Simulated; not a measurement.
## GeIClF: single-point calculation

- system: GeIClF, multiplicity 2, SMILES [F][Ge]([Cl])[I]
- method: UHF-CCSD(T), frozen core/def2-SVP

The geometry comes from this level: PBE0-D4/def2-TZVP.

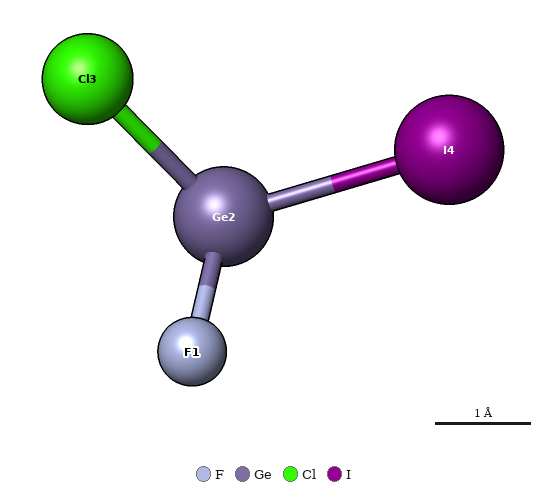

*The input geometry (ball-and-stick view, seen on its broad side; atoms are numbered from 1 in the order of the input). Sticks mark near contacts.*

Bond lengths as drawn: Cl–Ge 2.15 Å, F–Ge 1.74 Å and Ge–I 2.52 Å.

Input file:
```yaml
crystal:
  periodic: [false, false, false]
  atoms:
    - {symbol: F, position_ang: [-1.695259, -0.205263, 0.124159]}
    - {symbol: Ge, position_ang: [-0.124626, 0.531978, 0.131672]}
    - {symbol: Cl, position_ang: [0.890311, -0.376936, 1.794572]}
    - {symbol: I, position_ang: [0.985075, -0.009980, -2.070602]}
basis:
  gaussian: {orbitals: def2-SVP}
magnetization: {spin_polarized: true, initial_magnetization: 1}
correlation: {method: ccsd_t}
scf: {omitted_lower_state_checks: [cluster_reference]}
```

Hardware: 4 threads of AMD EPYC, 23 GiB of memory available, shared host.

Launch command:
```bash
dft run in.yaml --threads 4 --pin off --events-out ev --progress --plain --max-ram 10444MiB
```

Log:
```
Functional definition: HF
  name "HF"
  cite "Fock, Z. Phys. 61, 126 (1930) doi:10.1007/BF01340294"
  parent pbe
  exchange = exact_x
  correlation = 0
these checks for a lower state are left out or cut short: cluster_reference
931 factors; integrals over basis functions are off by at most 5.3e-4 eV
mean field evaluation 1: about -79742.2142 eV, gradient 2.1e1 eV
mean field evaluation 2: about -79742.2458 eV, gradient 2.1e1 eV
mean field evaluation 4: about -79744.5771 eV, gradient 2.0e0 eV
mean field evaluation 8: about -79744.6691 eV, gradient 1.6e-1 eV
mean field -79744.67005568 eV, -2930.5625716675 hartree, gradient 2.3e-6 eV, S^2 0.766225; 0 other end points of the search recorded, 0 dependent functions left out
19 core orbitals not correlated: weight in the atoms' cores, before any rotation towards them, 1.000 or more for the frozen orbitals, at most 0.000 for the correlated occupied ones
reference -79744.67005568 eV, -2930.5625716675 hartree; 23, 22 occupied and 48, 49 virtual orbitals, 931 factors
second order -17.35840641 eV of doubles, -0.00000000 eV of singles
cycle   1  -17.22706674 eV  change    1.3e-1 eV  update   1.0e-1
cycle   2  -17.63668783 eV  change   -4.1e-1 eV  update   3.3e-2
cycle   3  -17.73573416 eV  change   -9.9e-2 eV  update   2.0e-2
cycle   4  -17.73113768 eV  change    4.6e-3 eV  update   6.8e-3
cycle   5  -17.72727432 eV  change    3.9e-3 eV  update   3.7e-3
cycle   6  -17.72886139 eV  change   -1.6e-3 eV  update   1.7e-3
cycle   7  -17.72883906 eV  change    2.2e-5 eV  update   8.0e-4
cycle   8  -17.72911635 eV  change   -2.8e-4 eV  update   3.9e-4
cycle   9  -17.72922955 eV  change   -1.1e-4 eV  update   1.8e-4
cycle  10  -17.72910038 eV  change    1.3e-4 eV  update   9.4e-5
cycle  11  -17.72913677 eV  change   -3.6e-5 eV  update   4.5e-5
```

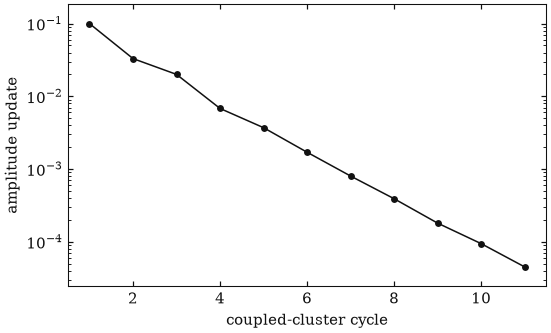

*Convergence of the coupled-cluster equations: amplitude update against the coupled-cluster cycle.*

The residual falls at every step.

```
perturbative correction -0.43818864 eV, -0.0161031355 hartree
Total energy: -79762.83738109 eV, -2931.2302085621 hartree
Checks for a lower state left out: cluster_reference
```

Summary:

```json
{"quantity": "outcome", "value": "converged"}
{"quantity": "total energy", "value": "−79762.8374 eV"}
{"quantity": "mean-field energy", "value": "−79744.6701 eV"}
{"quantity": "CCSD correlation", "value": "−17.7291 eV"}
{"quantity": "(T) correction", "value": "−0.4382 eV"}
{"quantity": "T1 diagnostic", "value": "0.013"}
{"quantity": "⟨S²⟩", "value": "0.766"}
{"quantity": "SCF solution under orbital rotations", "value": "stable"}
{"quantity": "wall time", "value": "11 s (CPU time 41 s)"}
{"quantity": "peak memory", "value": "0.69 GiB"}
```
